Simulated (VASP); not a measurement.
# Atomic motion in the optical modes of NbAs

NbAs, tetragonal, space group I4₁md (No. 109), with a = 3.473 Å and c = 11.752 Å. Drawn are three of the zone-centre modes. The arrows give direction and relative size of each atom's displacement. Modes computed with PBE in VASP (10 × 10 × 10 k-points), at the computed lattice constants.

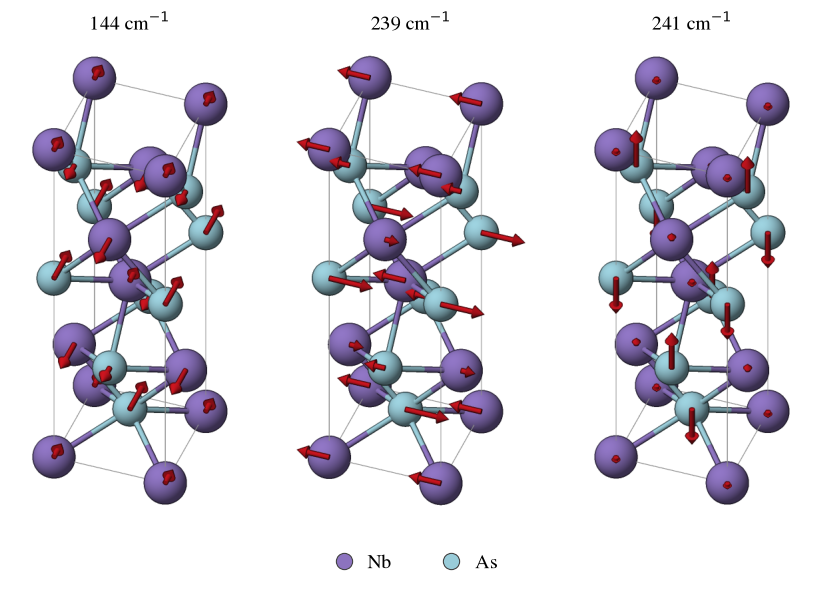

- The mode at 144 cm⁻¹ is twofold, so the motion can also point elsewhere; in it As has 51 % of the kinetic energy.
- The mode at 239 cm⁻¹ is twofold, so the motion can also point elsewhere; in it As has 60 % of the kinetic energy.
- The mode at 241 cm⁻¹: As has 96 % of the kinetic energy.

Cost of the run (VASP, DFPT phonons, PBE, NbAs, 4 atoms, k-mesh 10×10×10, cutoff 450 eV): 10 min of wall time on 16 MPI ranks of AMD EPYC 7R43 (Zen 3), shared host.
